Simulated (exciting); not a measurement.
# The O K absorption edge of TiZnO₃: the core exciton

TiZnO₃ in the trigonal space group R3̄, a = 5.129 Å and c = 14.084 Å. The absorbing O atom has two Ti at 1.89 to 2.11 Å and two Zn at 2.05 to 2.26 Å as nearest neighbours. The all-electron program exciting solved the Bethe–Salpeter equation for the O K edge on LDA bands, with 47 empty bands on 3 × 3 × 3 k-points and a Lorentzian half width of 0.45 eV. The curves differ in how much of the interaction between the excited electron and the core hole they keep.

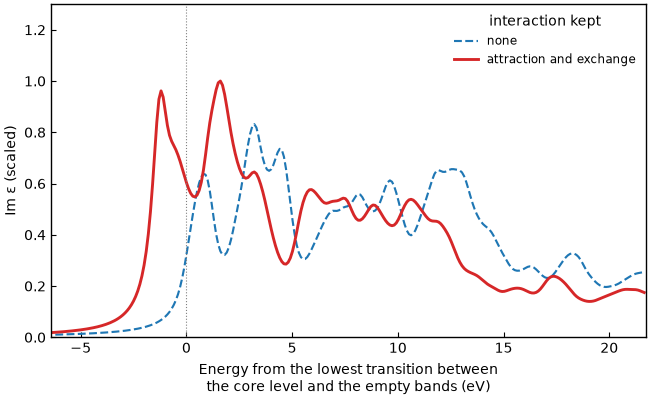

In the range drawn the curve without any interaction is highest at 3.2 eV, the one with the full interaction at −1.2 and 1.6 eV. Of the absorption drawn, the part below 3 eV rises from 18 to 38 %: the attraction between the electron and the hole moves weight down. The maximum at −1.2 eV lies under the onset: there the electron is bound to the core hole. On 27 k-points such energies aren't converged. Small wiggles at higher energy come partly from the coarse mesh. The structure is taken as given: this run doesn't tell whether it is the form that the compound takes at room conditions.

Unless a measurement is named, the values are calculated.

Wall times in the study that this comes from, which may hold more runs than are used here (exciting, LDA, LAPW, TiZnO3, 10 atoms, k-mesh 3×3×3), on shared hosts:

| run | empty bands | hardware | runs | wall time |
| --- | --- | --- | --- | --- |
| SCF | – | 2 MPI ranks of Intel Xeon at 2.50GHz (Skylake/Cascade Lake) | 2 | 6.3 to 8.1 min each |
| core-level BSE | 47 | 2 MPI ranks of Intel Xeon at 2.50GHz (Skylake/Cascade Lake) | 1 | 1.6 h |
| independent-particle core spectrum, from stored matrix elements | 47 | 2 threads of Intel Xeon at 2.50GHz (Skylake/Cascade Lake) | 1 | 4.5 s |

Each time is that of one step. Some steps read the files of earlier runs, which need not all be listed here.
